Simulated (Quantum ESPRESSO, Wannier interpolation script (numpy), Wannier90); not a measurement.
# MnRh: anomalous Hall and Nernst conductivities from Wannier functions, part 2 of 4

Wanted: a Wannier model of MnRh with spin–orbit coupling, checked against the run, and its Hall response.

Quantum ESPRESSO and Wannier90; PBE, plane waves, spinors with spin–orbit coupling; Wannier interpolation.

So far. Step 2 (The state with spin–orbit coupling): The run ends ferromagnetic, in the typed pattern.

## Step 7: Check of the interpolation

Level of this step: PBE plane-wave DFT on spinors with spin-orbit coupling, PseudoDojo norm-conserving fully relativistic potentials; Wannier interpolation (Wannier90).

Before any sum the model is held against the path.

w.win reads:

```
(the same file with)
geninterp = true
```

The run is started by

```sh
> OMP_NUM_THREADS=1 postw90.x w > geninterp.out
```

The program printed:

```text
[excerpt: banners, tables of k-points and intermediate centres left out]
                                    SYSTEM
                                    ------
                              Lattice Vectors (Ang)
                    a_1     2.778930   0.000000   0.000000
                    a_2     0.000000   2.778930   0.000000
                    a_3     0.000000   0.000000   3.560000
                   Unit Cell Volume:      27.49192  (Ang^3)
                        Reciprocal-Space Vectors (Ang^-1)
                    b_1     2.261009   0.000000   0.000000
                    b_2     0.000000   2.261009   0.000000
                    b_3     0.000000   0.000000   1.764940
 *----------------------------------------------------------------------------*
 |   Site       Fractional Coordinate          Cartesian Coordinate (Ang)     |
 +----------------------------------------------------------------------------+
 | mn   1   0.00000   0.00000   0.00000   |    0.00000   0.00000   0.00000    |
 | rh   1   0.50000   0.50000   0.50000   |    1.38946   1.38946   1.78000    |
 *----------------------------------------------------------------------------*
 *-------------------------------- POSTW90 -----------------------------------*
 |  Number of Wannier Functions               :                36             |
 |  Number of electrons per state             :                 1             |
 |  Scissor shift applied to conduction bands :             0.000             |
 |  Number of valence bands                   :       not defined             |
 |  Fermi energy (eV)                         :             0.000             |
 |  Output verbosity (1=low, 5=high)          :                 1             |
 |  Timing Level (1=low, 5=high)              :                 1             |
[... cut ...]
 *----------------------------------------------------------------------------*
 *----------------------------------------------------------------------------*
 *------------------------Generic Band Interpolation--------------------------*
 |  Compute Properties at given k-points      :                 T             |
 |  Calculate band gradients                  :                 F             |
 |  Write data into a single file             :                 T             |
 *----------------------------------------------------------------------------*
 *---------------------------------- K-MESH ----------------------------------*
 +----------------------------------------------------------------------------+
 |                    Distance to Nearest-Neighbour Shells                    |
 |                    ------------------------------------                    |
 |          Shell             Distance (Ang^-1)          Multiplicity         |
 |          -----             -----------------          ------------         |
 +----------------------------------------------------------------------------+
 | The b-vectors are chosen automatically                                     |
 | The following shells are used:                       1,  2                 |
 +----------------------------------------------------------------------------+
 |                        Shell   # Nearest-Neighbours                        |
 |                        -----   --------------------                        |
 |                          1               2                                 |
 |                          2               4                                 |
 +----------------------------------------------------------------------------+
 | Completeness relation is fully satisfied [Eq. (B1), PRB 56, 12847 (1997)]  |
 +----------------------------------------------------------------------------+
 |                  b_k Vectors (Ang^-1) and Weights (Ang^2)                  |
 |                  ----------------------------------------                  |
 |            No.         b_k(x)      b_k(y)      b_k(z)        w_b           |
 |            ---        --------------------------------     --------        |
 +----------------------------------------------------------------------------+
 |                           b_k Directions (Ang^-1)                          |
 |                           -----------------------                          |
 |            No.           x           y           z                         |
 |            ---        --------------------------------                     |
 +----------------------------------------------------------------------------+
 Reading restart information from file w.chk :
 written on   at 21:48:44 ... done
 *---------------------------------------------------------------------------*
 |                      Generic Band Interpolation routines                  |
 *---------------------------------------------------------------------------*
 |                                All done.                                  |
 *---------------------------------------------------------------------------*
 *===========================================================================*
 *===========================================================================*
 All done: postw90 exiting
```

Wannier model against the run's bands. Electronic bands along the path, in eV, zero at the Fermi level; # counts the bands kept:

```
point    #13    #14    #15    #16    #17    #18    #19    #20
    Γ  -0.97  -0.42   0.21   0.36   0.49   0.52   1.82   2.55
    X  -1.66  -1.54  -0.86  -0.85  -0.24   0.07   0.83   1.21
    M   0.53   0.84   1.05   1.82   1.89   2.06   2.26   2.46
    Γ  -0.97  -0.42   0.21   0.36   0.49   0.52   1.82   2.55
    Z  -1.34  -1.33  -1.29  -1.08  -0.82  -0.42  -0.22  -0.16
    R  -0.14   0.11   0.26   0.28   0.35   0.55   0.69   0.85
```

The same for DFT:

```
point    #13    #14    #15    #16    #17    #18    #19    #20
    Γ  -0.97  -0.42   0.21   0.36   0.49   0.52   1.82   2.55
    X  -1.66  -1.54  -0.86  -0.85  -0.24   0.07   0.66   1.21
    M   0.54   0.81   1.04   1.74   1.82   1.91   2.17   2.36
    Γ  -0.97  -0.42   0.21   0.36   0.49   0.52   1.82   2.55
    Z  -1.34  -1.33  -1.29  -1.08  -0.82  -0.42  -0.22  -0.16
    R  -0.17   0.11   0.24   0.26   0.35   0.47   0.62   0.85
```

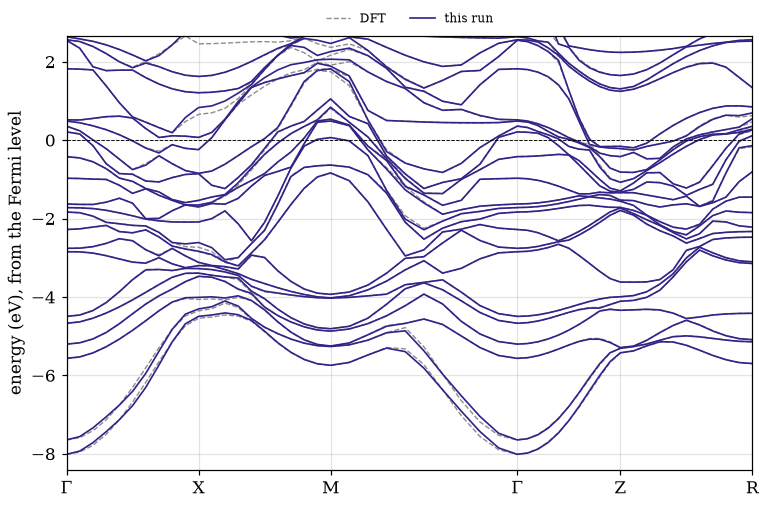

Electronic bands along the path; dashed: DFT.

Numbers from this step:

* miss along the path near the Fermi energy, r.m.s.: 0.0231 eV
* miss along the path near the Fermi energy, largest: 0.1909 eV

## Step 8: Hall conductivity by postw90

postw90 sums the same curvature point by point at zero temperature, here on a coarse mesh as a check of size and sign.

w.win reads:

```
(the same file with)
berry = true
berry_task = ahc
berry_kmesh = 20 20 16
berry_curv_adpt_kmesh = 3
berry_curv_adpt_kmesh_thresh = 200
fermi_energy_min = 18.1381
fermi_energy_max = 20.1381
fermi_energy_step = 0.1
```

The run is started by

```sh
> OMP_NUM_THREADS=1 mpirun -n 4 postw90.x w > ahc.out
```

The program printed:

```text
[excerpt: banners, tables of k-points and intermediate centres left out]
                                    SYSTEM
                                    ------
                              Lattice Vectors (Ang)
                    a_1     2.778930   0.000000   0.000000
                    a_2     0.000000   2.778930   0.000000
                    a_3     0.000000   0.000000   3.560000
                   Unit Cell Volume:      27.49192  (Ang^3)
                        Reciprocal-Space Vectors (Ang^-1)
                    b_1     2.261009   0.000000   0.000000
                    b_2     0.000000   2.261009   0.000000
                    b_3     0.000000   0.000000   1.764940
 *----------------------------------------------------------------------------*
 |   Site       Fractional Coordinate          Cartesian Coordinate (Ang)     |
 +----------------------------------------------------------------------------+
 | mn   1   0.00000   0.00000   0.00000   |    0.00000   0.00000   0.00000    |
 | rh   1   0.50000   0.50000   0.50000   |    1.38946   1.38946   1.78000    |
 *----------------------------------------------------------------------------*
 *-------------------------------- POSTW90 -----------------------------------*
 |  Number of Wannier Functions               :                36             |
 |  Number of electrons per state             :                 1             |
 |  Scissor shift applied to conduction bands :             0.000             |
 |  Number of valence bands                   :       not defined             |
 |  Fermi energy     :      21 steps from   18.138 to   20.138 eV             |
 |  Output verbosity (1=low, 5=high)          :                 1             |
 |  Timing Level (1=low, 5=high)              :                 1             |
[... cut ...]
 ==========     0.0000    -0.0000 -1122.0857
 Fermi energy (ev):   19.1381
  Points triggering refinement:   40( 0.62%)
 AHC (S/cm)       x          y          z
 ==========    -0.0000    -0.0000 -1092.7841
 Fermi energy (ev):   19.2381
  Points triggering refinement:   20( 0.31%)
 AHC (S/cm)       x          y          z
 ==========     0.0000    -0.0000  -960.5522
 Fermi energy (ev):   19.3381
  Points triggering refinement:   38( 0.59%)
 AHC (S/cm)       x          y          z
 ==========     0.0000     0.0000 -1058.8367
 Fermi energy (ev):   19.4381
  Points triggering refinement:    4( 0.06%)
 AHC (S/cm)       x          y          z
 ==========    -0.0000     0.0000  -841.4524
 Fermi energy (ev):   19.5381
  Points triggering refinement:    0( 0.00%)
 AHC (S/cm)       x          y          z
 ==========    -0.0000    -0.0000  -698.1347
 Fermi energy (ev):   19.6381
  Points triggering refinement:    0( 0.00%)
 AHC (S/cm)       x          y          z
 ==========     0.0000    -0.0000  -556.8203
 Fermi energy (ev):   19.7381
  Points triggering refinement:    4( 0.06%)
 AHC (S/cm)       x          y          z
 ==========    -0.0000    -0.0000  -301.8012
 Fermi energy (ev):   19.8381
  Points triggering refinement:    4( 0.06%)
 AHC (S/cm)       x          y          z
 ==========     0.0000    -0.0000  -542.7476
 Fermi energy (ev):   19.9381
  Points triggering refinement:    0( 0.00%)
 AHC (S/cm)       x          y          z
 ==========     0.0000    -0.0000  -509.5069
 Fermi energy (ev):   20.0381
  Points triggering refinement:   16( 0.25%)
 AHC (S/cm)       x          y          z
 ==========     0.0000    -0.0000  -368.5304
 Fermi energy (ev):   20.1381
  Points triggering refinement:    0( 0.00%)
 AHC (S/cm)       x          y          z
 ==========    -0.0000    -0.0000  -227.0142
 *===========================================================================*
 *===========================================================================*
 All done: postw90 exiting
```

T = 0 K, mesh [20, 20, 16]. Table of anomalous Hall conductivity by shift of the Fermi energy, zero at the Fermi energy typed for the model:

```
shift of the Fermi energy (eV)  yz = zx (S/cm)  xy (S/cm)
                        -1.000            39.6        106
                        -0.900               0       -174
                        -0.800               0       -581
                        -0.700               0       -493
                        -0.600               0      -1002
                        -0.500               0      -1219
                        -0.400               0       -801
                        -0.300               0       -907
                        -0.200               0       -536
                        -0.100               0      -1122
                         0.000               0      -1093
                         0.100               0       -961
                         0.200               0      -1059
                         0.300               0       -842
                         0.400               0       -698
                         0.500               0       -557
                         0.600               0       -302
                         0.700               0       -543
                         0.800               0       -510
                         0.900               0       -368
                         1.000               0       -227
```

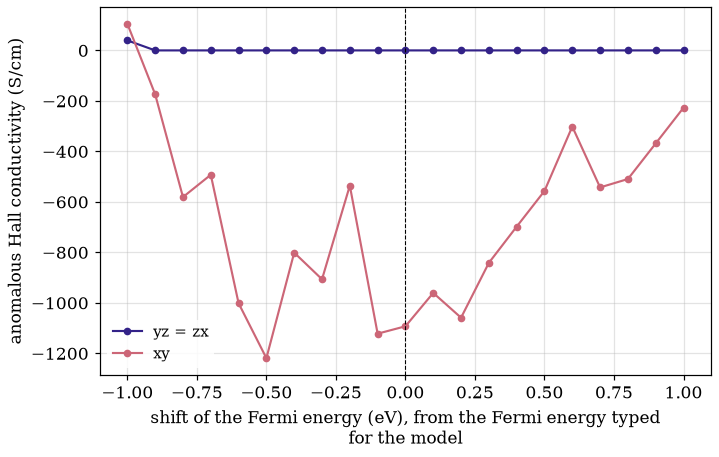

Anomalous Hall conductivity against shift of the Fermi energy.

The scan is centred on the Fermi energy typed for the model. At zero temperature and on this coarse mesh it is a rough check: at zero shift it gives (0, 0, -1093) S/cm, and the dense sum at 300 K, made further on, gives (0, 0, -1084).

[end of part 2 of 4]

[Logs and program files are shortened in this print: banners, set-up blocks, solver, clock and traceback lines can be left out without a mark of their own.]

[Logs are printed without paths, hosts, clocks, repeated set-up lines and the standing remarks that a program may print on its own settings, such as how far it seeks lower states.]

[Hosts, paths, dates, database ids (printed as entryN), source tags and the programs' standing remarks are cut or masked in the printed files.]

[Where a cell is said to come from a database of computed structures, the database is the Materials Project.]

[Lattice constants of own cells that a recipe calls measured were typed without a cited source.]

[This study's Quantum ESPRESSO runs used version 7.5.]
